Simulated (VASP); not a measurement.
# Run report: PtTe2, single-point calculation

The run: single-point calculation of PtTe2 (slab, 3 atoms in the cell). Method and program: Kohn-Sham DFT of a periodic cell, PBE, VASP PAW PBE potentials, recommended, no spin polarisation (VASP 6.6.1).

The structure derives from an entry of the Crystallography Open Database. It belongs to a series of runs on one base structure; here: grid = ENCUT=460 k=7x7x1 vacuum=12 LDIPOL=True ISMEAR=0 SIGMA=0.05 EDIFF=0.001.

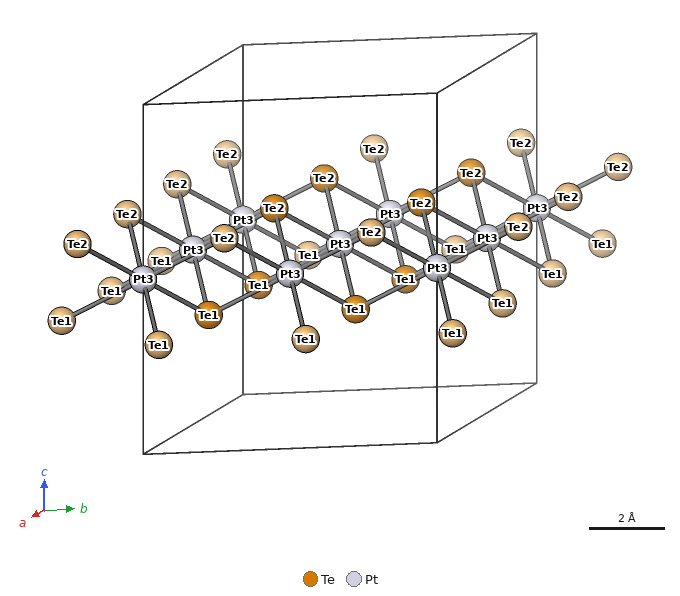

Fig. 1: The input geometry (ball-and-stick view of the 2 × 2 repeat of the cell, with the vacuum cut short, seen slightly off an axis; neighbours outside the cell are drawn fainter; atoms are numbered from 1 in the order of the input). Near neighbours in the crystal (not all of them lie inside the picture): Te has 3 Pt at 2.66 Å; Pt has 6 Te at 2.66 Å.

### INCAR
```
PREC     = Accurate       # precision mode
ENCUT    = 460            # plane-wave cutoff, eV
EDIFF    = 0.001          # SCF threshold, eV
ISMEAR   = 0              # smearing method
SIGMA    = 0.05           # smearing width, eV
LREAL    = False          # projectors in reciprocal space
LASPH    = True           # aspherical terms in the spheres
NELM     = 120            # most SCF steps
ALGO     = Normal         # electronic algorithm
ISIF     = 2              # what is computed and relaxed
LWAVE    = False          # write WAVECAR
LCHARG   = False          # write CHGCAR
LDIPOL   = True         
IDIPOL   = 3            
DIPOL    = 0.5 0.5 0.500
GGA      = PE             # functional
NBANDS   = 22             # bands
LVHAR    = True         
LVACPOTAV= True
```

### KPOINTS
```
Automatic mesh
0
Gamma
  7 7 1
```

### POSCAR
```
Te2Pt
1.0
    4.0100000000      0.0000000000      0.0000000000
   -2.0050000000      3.4727618700      0.0000000000
    0.0000000000      0.0000000000     14.6005000000
Te Pt
2 1
Direct
    0.6666666667      0.3333333333      0.4109448307
    0.3333333333      0.6666666667      0.5890551693
    0.0000000000      0.0000000000      0.5000000000
```

Hardware: 1 thread of Intel Xeon (Sapphire Rapids), 176 GiB of memory available, shared host.

Command:
```bash
cat potpaw_PBE.64/Te/POTCAR potpaw_PBE.64/Pt/POTCAR > POTCAR
mpirun -np 1 vasp_std > vasp.out
```

### OSZICAR
```
N       E                     dE             d eps       ncg     rms          rms(c)
DAV:   1     0.119703338063E+03    0.11970E+03   -0.70015E+03   352   0.686E+02
DAV:   2    -0.504318717727E+01   -0.12475E+03   -0.11749E+03   470   0.134E+02
DAV:   3    -0.136856937247E+02   -0.86425E+01   -0.85693E+01   448   0.395E+01
DAV:   4    -0.138870221731E+02   -0.20133E+00   -0.20128E+00   470   0.637E+00
DAV:   5    -0.138896337817E+02   -0.26116E-02   -0.26116E-02   498   0.775E-01    0.127E+01
DAV:   6    -0.135325633910E+02    0.35707E+00   -0.22565E+00   382   0.109E+01    0.807E+00
DAV:   7    -0.134482466464E+02    0.84317E-01   -0.69524E-01   382   0.666E+00    0.310E+00
DAV:   8    -0.133929046954E+02    0.55342E-01   -0.10020E-01   412   0.253E+00    0.631E-01
DAV:   9    -0.133916331261E+02    0.12716E-02   -0.24219E-02   376   0.959E-01    0.259E-01
DAV:  10    -0.133917357855E+02   -0.10266E-03   -0.98320E-04   348   0.180E-01
   1 F= -.13391736E+02 E0= -.13391736E+02  d E =-.301588E-14
```

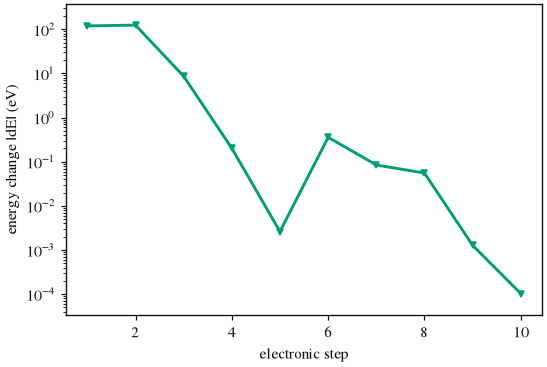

Fig. 2: Convergence of the self-consistent field: energy change |dE| against the electronic step. It takes 10 electronic steps. The density is held fixed in the first few steps, and dE rises again when its update begins.

### Parts of OUTCAR
```
PREC = Accurate
   ENCUT = 460
   EDIFF = 0.001
   ISMEAR = 0
   LREAL = False
   LASPH = True
   NELM = 120
   ISIF = 2
   GGA = PE

 Found      8 irreducible k-points:

 Following reciprocal coordinates:
            Coordinates               Weight
  0.000000  0.000000  0.000000      1.000000
  0.142857  0.000000  0.000000      6.000000
  0.285714  0.000000  0.000000      6.000000
  0.428571  0.000000  0.000000      6.000000
  0.142857  0.142857  0.000000      6.000000
  0.285714  0.142857  0.000000     12.000000
   k-points           NKPTS =      8   k-points in BZ     NKDIM =      8   number of bands    NBANDS=     22
   number of dos      NEDOS =    301   number of ions     NIONS =      3
   total plane-waves  NPLWV =  84672
   dimension x,y,z NGX =    28 NGY =   28 NGZ =  108
   dimension x,y,z NGXF=    56 NGYF=   56 NGZF=  216
   ions per type =               2   1
   NGX,Y,Z   is equivalent  to a cutoff of  11.61, 11.61, 12.30 a.u.
   NGXF,Y,Z  is equivalent  to a cutoff of  23.22, 23.22, 24.59 a.u.
 SYSTEM =  unknown system
   PREC   = accura    normal or accurate (medium, high low for compatibility)
   ISTART =      0    job   : 0-new  1-cont  2-samecut
   ICHARG =      2    charge: 1-file 2-atom 10-const
   ISPIN  =      1    spin polarized calculation?
   LNONCOLLINEAR =      F non collinear calculations
   LSORBIT =      F    spin-orbit coupling
   LASPH  =      T    aspherical Exc in radial PAW
   ENCUT  =  460.0 eV  33.81 Ry    5.81 a.u.   7.01  7.01 25.53*2*pi/ulx,y,z
   NELM   =    120;   NELMIN=  2; NELMDL= -5     # of ELM steps
   EDIFF  = 0.1E-02   stopping-criterion for ELM
   LREAL  =      F    real-space projection
   EDIFFG = 0.1E-01   stopping-criterion for IOM
   NSW    =      0    number of steps for IOM
   IBRION =     -1    ionic relax: 0-MD 1-quasi-New 2-CG
   NFREE  =      0    steps in history (QN), initial steepest desc. (CG)
   ISIF   =      2    stress and relaxation
   ISYM   =      2    0-nonsym 1-usesym 2-fastsym
   POTIM  = 0.5000    time-step for ionic-motion
   TEBEG  =    0.0;   TEEND  =   0.0 temperature during run
   PSTRESS=    0.0 pullay stress
   NELECT =      22.0000    total number of electrons
   NUPDOWN=      -1.0000    fix difference up-down
   EMIN   =  10.00;   EMAX   =-10.00  energy-range for DOS
   EFERMI =   0.00;   METHOD = LEGACY
   ISMEAR =     0;   SIGMA  =   0.05  broadening in eV -4-tet -1-fermi 0-gaus
   EFERMI_NEDOS =   21; number of points for ismear=-14 and -15
   IALGO  =     38    algorithm
   IMIX   =      4    mixing-type and parameters
     AMIX     =   0.40;   BMIX     =  1.00
     AMIX_MAG =   1.60;   BMIX_MAG =  1.00
  volume/ion in A,a.u.               =      67.77       457.36
  Fermi-wavevector in a.u.,A,eV,Ry     =   0.780106  1.474186  8.280025  0.608565
  Thomas-Fermi vector in A             =   1.883348
   LORBIT       =      0    0 simple, 1 ext, 2 COOP (PROOUT), +10 PAW based schemes
   GGA     = PE    functional components
   LHFCALC =     F    Hartree Fock is set to
   AEXX    =    0.0000 exact exchange contribution
   IVDW    =     0    specifies the selected vdW correction
   LEPSILON=     F    determine dielectric tensor
   LRPA    =     F    only Hartree local field effects (RPA)
 non-spin polarized calculation
 Gauss-broadening in eV      SIGMA  =   0.05
  energy-cutoff  :      460.00
  volume of cell :      203.32
 maximum number of plane-waves:      4577
 NGX is ok and might be reduce to    28
   NGX = 13   NGY = 13   NGZ = 51

 number of electron      22.0000001 magnetization

 dipolmoment           0.000000      0.000000      0.000000 electrons x Angstroem

 Free energy of the ion-electron system (eV)
  ---------------------------------------------------
  ext. energy  EPLUGINS =         0.00000000
  ---------------------------------------------------
  free energy    TOTEN  =       -13.39173579 eV

  energy without entropy =      -13.39173579  energy(sigma->0) =      -13.39173579

 E-fermi :   0.1289     XC(G=0):  -4.7688     alpha+bet : -4.7583

 val. band max:       -0.1345389346   @ k =   0.1429   0.1429   0.0000
 cond. band min:       0.9005647671   @ k =   0.2857   0.0000   0.0000
 fundamental gap:      1.0351037017
 Fermi energy:         0.1289317734

 k-point     1 :       0.0000    0.0000    0.0000
  band No.  band energies     occupation
      1     -13.3721      2.00000
      2     -10.9195      2.00000
      3      -5.6470      2.00000
      4      -5.6470      2.00000
      5      -5.3044      2.00000
      6      -3.6745      2.00000
      7      -3.6745      2.00000
      8      -1.9066      2.00000
      9      -0.6701      2.00000
     10      -0.2221      2.00000
     11      -0.2221      2.00000
     12       2.3519      0.00000
     13       2.3519      0.00000
     14       3.6739      0.00000
     15       3.7804      0.00000
     16       4.9085      0.00000
     17       4.9994      0.00000
     18       5.9843      0.00000
     19       5.9843      0.00000
     20       6.6827      0.00000
     21       7.8693      0.00000
     22       9.0070      0.00000

 k-point     2 :       0.1429    0.0000    0.0000
  band No.  band energies     occupation
      1     -13.1435      2.00000
      2     -10.9504      2.00000
      3      -5.6528      2.00000
      4      -5.5242      2.00000
      5      -5.1312      2.00000
      6      -3.8783      2.00000
      7      -3.7763      2.00000
      8      -2.3797      2.00000
      9      -0.8216      2.00000
     10      -0.4770      2.00000
     11      -0.3005      2.00000
     12       1.1695      0.00000
     13       2.1058      0.00000
     14       4.0993      0.00000
     15       4.3664      0.00000
     16       4.7158      0.00000
     17       5.5544      0.00000
     18       6.0597      0.00000
     19       6.8253      0.00000
     20       7.2720      0.00000
     21       7.7360      0.00000
     22       8.6697      0.00000

 k-point     3 :       0.2857    0.0000    0.0000
  band No.  band energies     occupation
      1     -12.5219      2.00000
      2     -11.0507      2.00000
      3      -5.6709      2.00000
      4      -5.2523      2.00000
      5      -4.9388      2.00000
      6      -4.3856      2.00000
      7      -3.8615      2.00000
      8      -3.0156      2.00000
      9      -1.7638      2.00000
     10      -1.3198      2.00000
     11      -0.5725      2.00000
     12       0.9006      0.00000
     13       2.0492      0.00000
     14       3.5478      0.00000
     15       4.8940      0.00000
     16       5.1125      0.00000
     17       5.9610      0.00000
     18       6.9366      0.00000
     19       7.4122      0.00000
     20       7.9464      0.00000
     21       8.1757      0.00000
     22       8.6276      0.00000

 k-point     4 :       0.4286    0.0000    0.0000
  band No.  band energies     occupation
      1     -11.7587      2.00000
      2     -11.2588      2.00000
      3      -6.4302      2.00000
      4      -5.0976      2.00000
      5      -4.6636      2.00000
      6      -4.1179      2.00000
      7      -3.5517      2.00000
      8      -3.2045      2.00000
      9      -2.6681      2.00000
     10      -2.3118      2.00000
     11      -1.4563      2.00000
     12       1.6010      0.00000
     13       2.1637      0.00000
     14       3.1503      0.00000
     15       5.0437      0.00000
     16       5.7499      0.00000
     17       6.1606      0.00000
     18       7.0127      0.00000
     19       7.5130      0.00000
     20       7.7841      0.00000
     21       8.0780      0.00000
     22       8.5679      0.00000

 k-point     5 :       0.1429    0.1429    0.0000
  band No.  band energies     occupation
      1     -12.7168      2.00000
      2     -11.0137      2.00000
      3      -5.5860      2.00000
      4      -5.3509      2.00000
      5      -4.9144      2.00000
      6      -4.1692      2.00000
      7      -4.0394      2.00000
      8      -2.9917      2.00000
      9      -1.3659      2.00000
     10      -1.2528      2.00000
     11      -0.1345      2.00000
     12       1.1076      0.00000
     13       1.2619      0.00000
     14       4.6161      0.00000
     15       4.7810      0.00000
     16       4.9192      0.00000
     17       5.8183      0.00000
     18       6.5668      0.00000
     19       7.1646      0.00000
     20       7.4100      0.00000
     21       8.2820      0.00000
     22       8.4470      0.00000

 k-point     6 :       0.2857    0.1429    0.0000
  band No.  band energies     occupation
      1     -12.0138      2.00000
      2     -11.1406      2.00000
      3      -5.8707      2.00000
      4      -5.2986      2.00000
      5      -4.8913      2.00000
      6      -4.1879      2.00000
      7      -3.9754      2.00000
      8      -3.3014      2.00000
      9      -2.3673      2.00000
     10      -1.9662      2.00000
     11      -0.8688      2.00000
     12       1.0968      0.00000
     13       1.6394      0.00000
     14       4.0554      0.00000
     15       5.3943      0.00000
     16       5.6350      0.00000
     17       6.6046      0.00000
     18       6.7955      0.00000
     19       7.4477      0.00000
     20       7.9266      0.00000
     21       8.0306      0.00000
     22       8.2900      0.00000

 [... further k-points ...]

------------------------ aborting loop because EDIFF is reached ----------------------------------------

  FORCE on cell =-STRESS in cart. coord.  units (eV):
  Direction    XX          YY          ZZ          XY          YZ          ZX
  --------------------------------------------------------------------------------------
  -------------------------------------------------------------------------------------
  Total        2.7612354      2.7612354      3.1437260      0.0000000      0.0000000      0.0000000
  in kB       21.7583977     21.7583977     24.7724046      0.0000000      0.0000000      0.0000000
  external PRESSURE =      22.7630667 kB  Pullay stress =       0.0000000 kB

 VOLUME and BASIS-vectors are now :
 -----------------------------------------------------------------------------
  energy-cutoff  :      460.00
  volume of cell :      203.32
      direct lattice vectors                 reciprocal lattice vectors
     4.010000000  0.000000000  0.000000000     0.249376559  0.143977623  0.000000000
    -2.005000000  3.472761870  0.000000000     0.000000000  0.287955246  0.000000000
     0.000000000  0.000000000 14.600500000     0.000000000  0.000000000  0.068490805

 POSITION                                       TOTAL-FORCE (eV/Angst)
 -----------------------------------------------------------------------------------
      2.00500      1.15759      6.00000         0.000000     -0.000000     -1.080358
     -0.00000      2.31517      8.60050        -0.000000      0.000000      1.080358
      0.00000      0.00000      7.30025        -0.000000      0.000000      0.000000
 -----------------------------------------------------------------------------------
    total drift:                               -0.000000      0.000000      0.000000

  FREE ENERGIE OF THE ION-ELECTRON SYSTEM (eV)
  ---------------------------------------------------
  free  energy   TOTEN  =       -13.3917357855 eV

  energy  without entropy=      -13.3917357855  energy(sigma->0) =      -13.39173579

 vacuum level on the upper side and lower side of the slab         4.720         4.720
```

### CONTCAR
```
Te2Pt
   1.00000000000000
     4.0099999999999998    0.0000000000000000    0.0000000000000000
    -2.0049999999999999    3.4727618699999998    0.0000000000000000
     0.0000000000000000    0.0000000000000000   14.6005000000000003
  Te              Pt
     2     1
Direct
     0.6666666667000030    0.3333333332999970    0.4109448306999965
     0.3333333332999970    0.6666666667000030    0.5890551693000035
     0.0000000000000000    0.0000000000000000    0.5000000000000000

  0.00000000E+00  0.00000000E+00  0.00000000E+00
  0.00000000E+00  0.00000000E+00  0.00000000E+00
  0.00000000E+00  0.00000000E+00  0.00000000E+00
```

### Results in brief

```json
{"quantity": "outcome", "value": "converged"}
{"quantity": "electrons treated", "value": "22"}
{"quantity": "free energy", "value": "−13.3917 eV"}
{"quantity": "Fermi energy", "value": "0.129 eV"}
{"quantity": "gap on the k-point mesh", "value": "1.04 eV"}
{"quantity": "largest force (length of the vector)", "value": "1.080 eV/Å"}
{"quantity": "wall time", "value": "24 s"}
{"quantity": "peak memory", "value": "0.28 GiB"}
```

### Remarks

Settings chosen away from the usual ones: grid = ENCUT=460 k=7x7x1 vacuum=12 LDIPOL=True ISMEAR=0 SIGMA=0.05 EDIFF=0.001. The settings depart from the standard set-up of this series, which can bear on the numbers. Spin–orbit coupling is left out, which matters for Pt.
